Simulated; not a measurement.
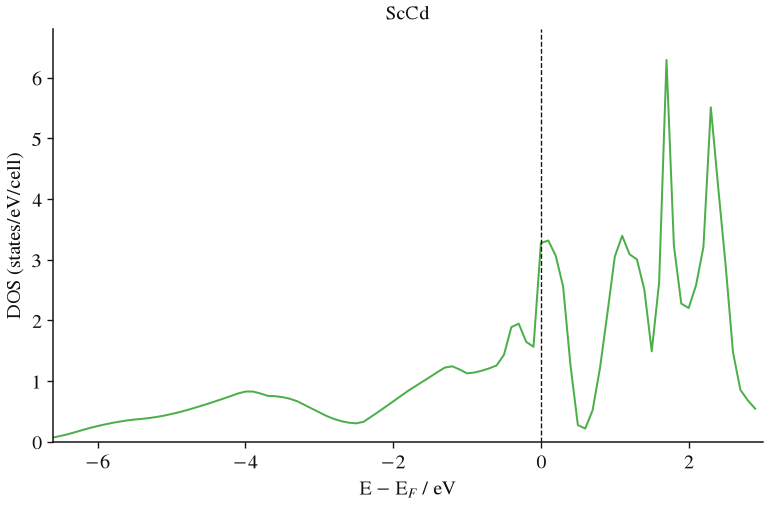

Density of states. Energies are counted from the Fermi level.

System: ScCd, space group Pm-3m (No. 221), 2 atoms in the cell.

DFT PBE, scalar-relativistic, plane waves, PAW, no spin polarisation, 4×4×4 k mesh, 408 eV cutoff, Gaussian smearing of 0.1 eV.

> Metal or insulator, and how many states lie at the Fermi level?

It is a metal. The density of states at the Fermi level isn't well fixed here: it changes fast, and within 0.3 eV it runs from 1.6 to 3.3 per eV and cell.

The run has no spin polarisation, and a density of states this high at the Fermi level may favour a magnetic state. The k mesh is coarse, so the curve is spiky and fine features aren't converged.

Time and hardware: the PBE single point behind this (2 atoms in its input) took 2 s on one thread (processor not recorded). The program was a development build.
